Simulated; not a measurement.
# HF: geometry relaxation

HF, computed with RKS PBE0-D4/def2-TZVP.

Figures and captions count atoms from 1; the log counts them from 0 in places.

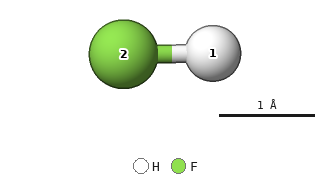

**Figure 1.** The input geometry (ball-and-stick view, seen on its broad side; atoms are numbered from 1 in the order of the input).

### The input
```yaml
crystal:
  periodic: [false, false, false]
  atoms:
    - {symbol: H, position_ang: [1.155826, 1.527033, 0.055652]}
    - {symbol: F, position_ang: [1.764322, 2.244034, -0.010877]}
basis:
  gaussian: {orbitals: def2-TZVP}
hamiltonian: {xc: pbe0, dispersion: d4}
relax: {f_tol: 0.005, max_steps: 200}
```

### What the program printed
```
Functional definition: PBE0
  name "PBE0"
  cite "Adamo & Barone, J. Chem. Phys. 110, 6158 (1999) doi:10.1063/1.478522"
  cite "Perdew, Burke & Ernzerhof, Phys. Rev. Lett. 77, 3865 (1996) doi:10.1103/PhysRevLett.77.3865"
  parent pbe
  parameter a = 0.25
  parameter kappa = 0.804
  parameter beta = 0.06672455060314922
  exchange = (1 - a)*pbe_x(kappa = kappa, mu = beta*pi^2/3) + a*exact_x
  correlation = pbe_c(beta = beta)
200 factors; their error is unknown
mean field evaluation 1: about -2730.4038 eV, gradient 3.1e1 eV
mean field evaluation 2: about -2729.0577 eV, gradient 4.6e1 eV
mean field evaluation 4: about -2731.7742 eV, gradient 1.4e-1 eV
mean field evaluation 8: about -2731.7869 eV, gradient 1.1e-2 eV
mean field -2731.78687873 eV, -100.3913161217 hartree, gradient 6.8e-6 eV, S^2 0.000000; 0 other end points of the search recorded, 0 dependent functions left out
the calculation of the forces begins
reference -2731.78688749 eV, -100.3913164438 hartree; 5, 5 occupied and 32, 32 virtual orbitals, 200 factors
relax step   1: F+E_penalty+E_count = -2731.78839946 eV  Δ(F+E_penalty+E_count) = +0.000e0 eV  max|allowed force component| = 9.659e-1 eV/Å  Δτ_max = 0.0000 Å  (21 SCF iters, accepted)
these checks for a lower state are left out or cut short: starts, cluster_reference, orbital_swaps, neighbouring_geometries, increment
200 factors; their error is unknown
mean field evaluation 16: about -2731.7883 eV, gradient 3.4e-3 eV
mean field -2731.80098297 eV, -100.3918344431 hartree, gradient 2.4e-5 eV, S^2 0.000000; 0 other end points of the search recorded, 0 dependent functions left out
the calculation of the forces begins
reference -2731.80099148 eV, -100.3918347558 hartree; 5, 5 occupied and 32, 32 virtual orbitals, 200 factors
relax step   2: F+E_penalty+E_count = -2731.80249787 eV  Δ(F+E_penalty+E_count) = -1.410e-2 eV  max|allowed force component| = 2.215e-1 eV/Å  Δτ_max = 0.0089 Å  (25 SCF iters, accepted)
these checks for a lower state are left out or cut short: starts, cluster_reference, orbital_swaps, neighbouring_geometries, increment
200 factors; their error is unknown
mean field -2731.80169742 eV, -100.3918606987 hartree, gradient 2.5e-5 eV, S^2 0.000000; 0 other end points of the search recorded, 0 dependent functions left out
the calculation of the forces begins
reference -2731.80170586 eV, -100.3918610086 hartree; 5, 5 occupied and 32, 32 virtual orbitals, 200 factors
relax step   3: F+E_penalty+E_count = -2731.80321062 eV  Δ(F+E_penalty+E_count) = -7.128e-4 eV  max|allowed force component| = 1.362e-2 eV/Å  Δτ_max = 0.0026 Å  (25 SCF iters, accepted)
these checks for a lower state are left out or cut short: starts, cluster_reference, orbital_swaps, neighbouring_geometries, increment
200 factors; their error is unknown
mean field evaluation 32: about -2731.7890 eV, gradient 2.0e-5 eV
mean field -2731.80169950 eV, -100.3918607749 hartree, gradient 2.5e-5 eV, S^2 0.000000; 0 other end points of the search recorded, 0 dependent functions left out
the calculation of the forces begins
reference -2731.80170794 eV, -100.3918610850 hartree; 5, 5 occupied and 32, 32 virtual orbitals, 200 factors
relax step   4: F+E_penalty+E_count = -2731.80321283 eV  Δ(F+E_penalty+E_count) = -2.210e-6 eV  max|allowed force component| = 5.488e-3 eV/Å  Δτ_max = 0.0002 Å  (25 SCF iters, accepted)
these checks for a lower state are left out or cut short: starts, cluster_reference, orbital_swaps, neighbouring_geometries, increment
200 factors; their error is unknown
mean field -2731.80169997 eV, -100.3918607921 hartree, gradient 2.5e-5 eV, S^2 0.000000; 0 other end points of the search recorded, 0 dependent functions left out
the calculation of the forces begins
reference -2731.80170840 eV, -100.3918611022 hartree; 5, 5 occupied and 32, 32 virtual orbitals, 200 factors
relax step   5: F+E_penalty+E_count = -2731.80321326 eV  Δ(F+E_penalty+E_count) = -4.290e-7 eV  max|allowed force component| = 2.975e-6 eV/Å  Δτ_max = 0.0001 Å  (25 SCF iters, accepted)
200 factors; their error is unknown
mean field evaluation 64: about -2731.8017 eV, gradient 1.7e-4 eV
```

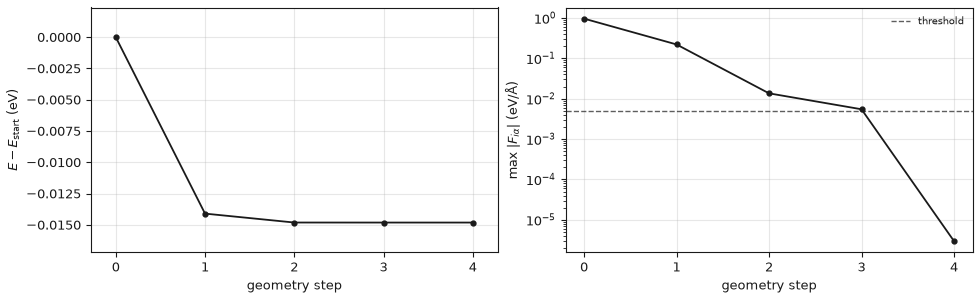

**Figure 2.** Progress of the relaxation, step by step (the first geometry is step 0 here and step 1 in the log). The largest moves after the best rigid fit, 0.011 Å, are those of H1 and F2. Largest moves by element: F 0.011 Å, H 0.011 Å. Among the contacts that change: H1–F2 0.943 → 0.920 Å. Over 4 geometry steps the energy falls by 0.015 eV. The largest force component goes from 0.97 to under 0.0001 eV/Å. (Atoms are counted from 1 in the order of the input.)

```
mean field -2731.80169997 eV, -100.3918607921 hartree, gradient 2.5e-5 eV, S^2 0.000000; 1 other end points of the search recorded, 0 dependent functions left out
the calculation of the forces begins
reference -2731.80170840 eV, -100.3918611022 hartree; 5, 5 occupied and 32, 32 virtual orbitals, 200 factors
Total energy: -2731.80322170 eV, -100.3919167147 hartree
Atom 0 at     1.163152     1.535665     0.054851 Å, force     0.000003     0.000003    -0.000000 eV/Å
Atom 1 at     1.756996     2.235402    -0.010076 Å, force    -0.000003    -0.000003     0.000000 eV/Å
Dipole moment:    -0.258710    -0.304843     0.028286 e Å
```

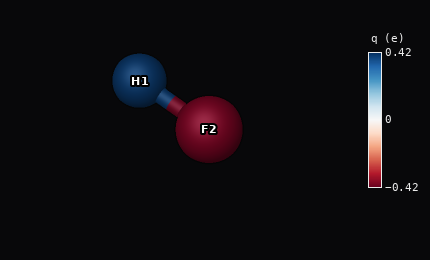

**Figure 3.** Mulliken charges, as the colour of each atom (ball-and-stick view, seen at an oblique angle; atoms are numbered from 1 in the order of the input). By element: H +0.40 and F −0.40 e.

### Summary

```json
{"quantity": "outcome", "value": "converged"}
{"quantity": "total energy", "value": "−2731.8032 eV"}
{"quantity": "mean-field energy", "value": "−2731.8017 eV"}
{"quantity": "dispersion energy", "value": "−0.0015 eV"}
{"quantity": "SCF solution under orbital rotations", "value": "stable"}
{"quantity": "largest force (length of the vector) at the end", "value": "under 0.001 eV/Å"}
{"quantity": "dipole moment", "value": "1.93 D"}
{"quantity": "hardware", "value": "4 CPU threads, shared host"}
{"quantity": "wall time", "value": "0.55 s (CPU time 1.3 s)"}
{"quantity": "peak memory", "value": "0.09 GiB"}
```
